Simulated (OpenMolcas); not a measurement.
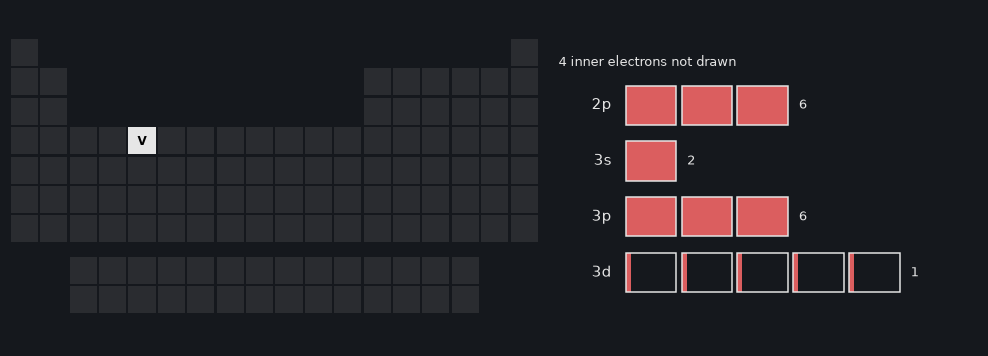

*Left, the place of vanadium in the periodic table; right, the outer shells of the leading configuration of the lowest level: a box for each of the 2l + 1 orbitals, shaded by the share of the shell that is filled, with the electron count at the right.*

## Multiconfigurational calculation for V⁴⁺

V⁴⁺, among 2 point charges of −3 e at 1.91 Å, linear (D∞h), whose field is part of the energies. Computed at this level: state-averaged CASSCF, active space 1 electron in the shell 3d, basis ANO-RCC-VDZP, DKH2 scalar Hamiltonian, spin-orbit coupling by RASSI with atomic mean-field integrals (OpenMolcas).

Input:
```
&GATEWAY
Coord
1

V 0.0 0.0 0.0
Basis=ANO-RCC-VDZP
Group=XYZ
NoMove
AngMom=0.0 0.0 0.0
AMFI
XField
1 Angstrom 0
0.000000 0.000000 1.910000 -3.000000
&SEWARD
&RASSCF
FileOrb=start.orb
Symmetry=1
Spin=2
nActEl=1 0 0
Inactive=3 6
Ras2=5 0
CIRoot=5 5 1
SDav=5
CIMx=300
Iter=120 100
PrWF=0.3
OrbListing=Nothing
MaxOrb=0
>>> COPY $Project.JobIph JOB001
&RASSI
NrOfJobIphs=1 5
1 2 3 4 5
IphNames
JOB001
EJob
SpinOrbit
DIPRint=1.0
SOCoupling=1000.0
Subsets=2
Property=9
'ANGMOM' 1 'ANGMOM' 2 'ANGMOM' 3 'MLTPL  1' 1 'MLTPL  1' 2 'MLTPL  1' 3
'AMFI' 1 'AMFI' 2 'AMFI' 3
SOProperty=3
'ANGMOM' 1 'ANGMOM' 2 'ANGMOM' 3
```

The file start.orb holds starting orbitals from an earlier step. A driver script formed the levels outside the program, from RASSI's spin-orbit matrix and the active-space energies, averaged over the components of each term or state.

Hardware: 1 thread of Arm Neoverse V2, 24 GiB of memory available, shared host.

Run as:
```bash
OMP_NUM_THREADS=1 MOLCAS_MEM=1689 MOLCAS_PROJECT=a pymolcas a.inp > a.log  # once for each step of the input, in one work folder
```

The program's output (extracts):
```
--- SEWARD ---
Basis set label: V.ANO-RCC...5S4P2D1F.

      Electronic valence basis set:
      ------------------
      Associated Effective Charge  23.000000 au
      Associated Actual Charge     23.000000 au
      Nuclear Model: Point charge

      Shell  nPrim  nBasis  Cartesian Spherical Contaminant
         s      21       5        X
         p      15       4        X
         d      10       2                 X
         f       6       1                 X
                  Relativistic Douglas-Kroll-Hess integrals:
                    - DKH order of Hamiltonian: 2
                    - DKH order of Properties : 0
                  Atomic mean-field integrals
--- RASSCF ---
Wave function specifications:
      -----------------------------

      Number of closed shell electrons          18
      Number of electrons in active shells       1
      Max number of holes in RAS1 space          0
      Max nr of electrons in RAS3 space          0
      Number of inactive orbitals                9
      Number of active orbitals                  5
      Number of secondary orbitals              20
      Spin quantum number                      0.5
      State symmetry                             1
Orbital specifications:
      -----------------------

      Symmetry species                           1   2
                                                ag  au
      Frozen orbitals                            0   0
      Inactive orbitals                          3   6
      Active orbitals                            5   0
      RAS1 orbitals                              0   0
      RAS2 orbitals                              5   0
      RAS3 orbitals                              0   0
      Secondary orbitals                         7  13
      Deleted orbitals                           0   0
      Number of basis functions                 15  19
      Number of CSFs                             5
      Number of root(s) required                 5
      Iter CI   SX   CI       RASSCF       Energy    max ROT     max BLB   max BLB  Level Ln srch  Step   QN
          iter iter root      energy       change     param      element    value   shift minimum  type update
 Nr of preliminary CI iterations:   1
        1   1    9    0  -951.06254230    0.00E+00   3.41E-01*   6  12 2 -6.10E-01*  0.00   0.00    SX    NO
        2   1    7    0  -951.34262372   -2.80E-01* -7.63E-02    4  10 2  9.08E-02*  0.13   0.00    SX    NO
        3   1    7    0  -951.34693621   -4.31E-03* -3.28E-02    6  12 2 -1.57E-02*  0.09   0.00    SX    NO
        4   1    7    0  -951.34729721   -3.61E-04*  1.63E-02    4  10 2  5.20E-03*  0.10   0.00    SX    NO
        5   1    6    0  -951.34734589   -4.87E-05* -7.44E-03    6  12 2 -1.89E-03*  0.10   0.68    QN   YES
        6   1    6    0  -951.34736024   -1.44E-05*  1.79E-03    6  12 2 -2.94E-04*  0.10   0.95    QN   YES
        7   1    5    0  -951.34736054   -3.01E-07* -6.71E-04    5  11 2  1.92E-04*  0.10   0.63    QN   YES
        8   1    4    0  -951.34736072   -1.73E-07* -2.61E-05    6  12 2 -7.88E-06   0.10   1.00    QN   YES
        9   1    4    0  -951.34736072   -9.24E-11  -6.47E-06    6  12 2 -2.10E-06   0.10   0.77    QN   YES
      Convergence after  9 iterations
       10   1    4    0  -951.34736072   -1.38E-11  -6.47E-06    6  12 2 -4.99E-07   0.10   0.77    QN   YES
      Natural orbitals and occupation numbers for root  1
      sym 1:   1.000000   0.000000   0.000000   0.000000  -0.000000
      Natural orbitals and occupation numbers for root  2
      sym 1:   1.000000   0.000000   0.000000   0.000000   0.000000
      Natural orbitals and occupation numbers for root  3
      sym 1:  -0.000000  -0.000000   0.000000   1.000000   0.000000
::    RASSCF root number  1 Total energy:   -951.39262016
::    RASSCF root number  2 Total energy:   -951.39262016
::    RASSCF root number  3 Total energy:   -951.32874112
::    RASSCF root number  4 Total energy:   -951.32874112
::    RASSCF root number  5 Total energy:   -951.29408101
--- RASSI ---
SPIN-FREE ENERGIES:
  (Shifted by EMIN (a.u.) =       -951.3926201612)

 SF State       Relative EMIN(au)   Rel lowest level(eV)    D:o, cm**(-1)      L_eff

     1             0.0000000000        0.0000000000              0.0000         2.0
     2             0.0000000000        0.0000000000              0.0000         2.0
     3             0.0638790415        1.7382372707          14019.8291         2.0
     4             0.0638790415        1.7382372707          14019.8291         2.0
     5             0.0985391476        2.6813868057          21626.8431         2.0
     Dipole printing threshold changed to   1.00000000E+00
Eigenvalues of complex Hamiltonian:
   -----------------------------------
  (Shifted by EMIN (a.u.) =       -951.3926201612)

 SO State       Relative EMIN(au)   Rel lowest level(eV)    D:o, cm**(-1)     J-value

     1            -0.0010638160        0.0000000000              0.0000         1.1
     2            -0.0010638160        0.0000000000              0.0000         1.1
     3             0.0010464324        0.0574227839            463.1460         1.2
     4             0.0010464324        0.0574227839            463.1460         1.2
     5             0.0632848731        1.7510170331          14122.9048         1.9
     6             0.0632848731        1.7510170331          14122.9048         1.9
     7             0.0644403672        1.7824596295          14376.5065         1.9
     8             0.0644403672        1.7824596295          14376.5065         1.9
     9             0.0985893737        2.7117014352          21871.3471         2.1
    10             0.0985893737        2.7117014352          21871.3471         2.1
Weights of the five most important spin-orbit-free states for each spin-orbit state.

 SO State  Total energy (au)           Spin-free states, spin, and weights
 -------------------------------------------------------------------------------------------------------
    1        -0.001064       2 0.5  0.4999    1 0.5  0.4999    4 0.5  0.0001    3 0.5  0.0001    5 0.5  0.0000
    2        -0.001064       2 0.5  0.4999    1 0.5  0.4999    4 0.5  0.0001    3 0.5  0.0001    5 0.5  0.0000
    3         0.001046       2 0.5  0.5000    1 0.5  0.5000    5 0.5  0.0000    4 0.5  0.0000    3 0.5  0.0000
    4         0.001046       2 0.5  0.5000    1 0.5  0.5000    5 0.5  0.0000    4 0.5  0.0000    3 0.5  0.0000
    5         0.063285       4 0.5  0.4993    3 0.5  0.4993    5 0.5  0.0014    2 0.5  0.0000    1 0.5  0.0000
    6         0.063285       4 0.5  0.4993    3 0.5  0.4993    5 0.5  0.0014    2 0.5  0.0000    1 0.5  0.0000
    7         0.064440       3 0.5  0.4999    4 0.5  0.4999    2 0.5  0.0001    1 0.5  0.0001    5 0.5  0.0000
    8         0.064440       3 0.5  0.4999    4 0.5  0.4999    2 0.5  0.0001    1 0.5  0.0001    5 0.5  0.0000
    9         0.098589       5 0.5  0.9986    4 0.5  0.0007    3 0.5  0.0007    2 0.5  0.0000    1 0.5  0.0000
   10         0.098589       5 0.5  0.9986    4 0.5  0.0007    3 0.5  0.0007    2 0.5  0.0000    1 0.5  0.0000
 -------------------------------------------------------------------------------------------------------
```

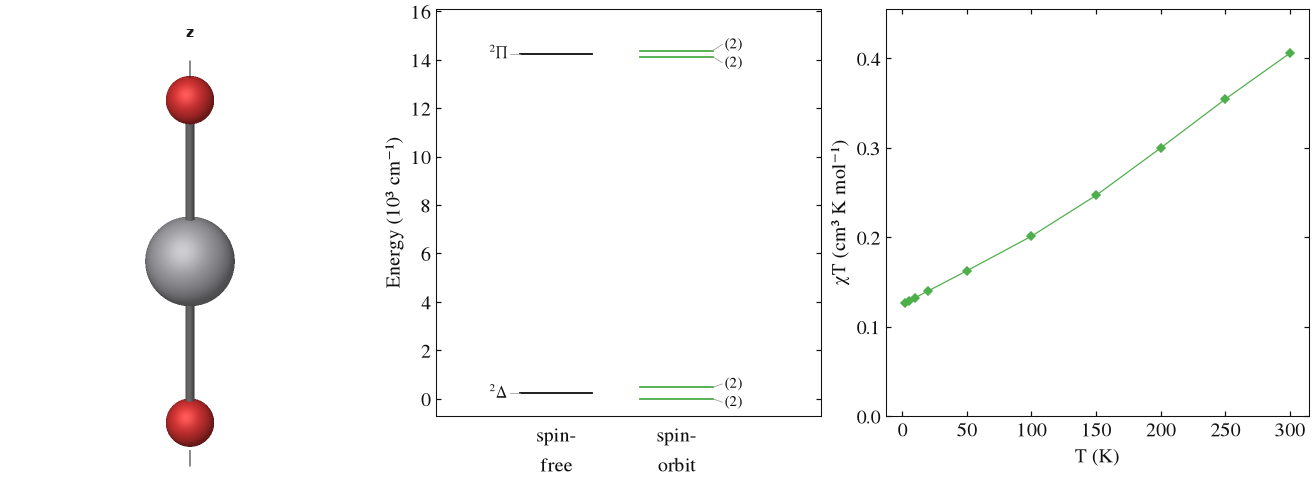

*V⁴⁺ (3d) among 2 point charges of −3 e at 1.91 Å, arranged as: linear (D∞h), with its levels and susceptibility. Labels give the representation in O, Td, D4 or D3 as the site allows (double group for half-integer spin) where it could be assigned and, in brackets, the degeneracy; spin-free states, where drawn, share the zero of the spin-orbit levels. Powder susceptibility by Van Vleck's formula.*

The ground level is a Kramers doublet, 100 % from states of spin multiplicity 2. Its principal g values are 0.00, 0.00 and 2.00, easy-axis. The next level lies at 463 cm⁻¹. The lowest spin-free state is ²Δ, from the free-ion D term; of the same spin there follows at 14,000 cm⁻¹ (²Π) above it. χT is 0.126 cm³ K mol⁻¹ at 2 K and 0.406 at 300 K, an effective moment of 1.80 μB.

Results in brief:

```
                                 quantity               value
                                  outcome           converged
      energy of the lowest spin-free term  −951.39262 hartree
    energy of the lowest spin-orbit level  −951.39368 hartree
largest spread among components of a term            0.0 cm⁻¹
                                wall time               1.4 s
```

Notes:

To bear in mind: point charges lack covalency, field too small at true ligand charges.
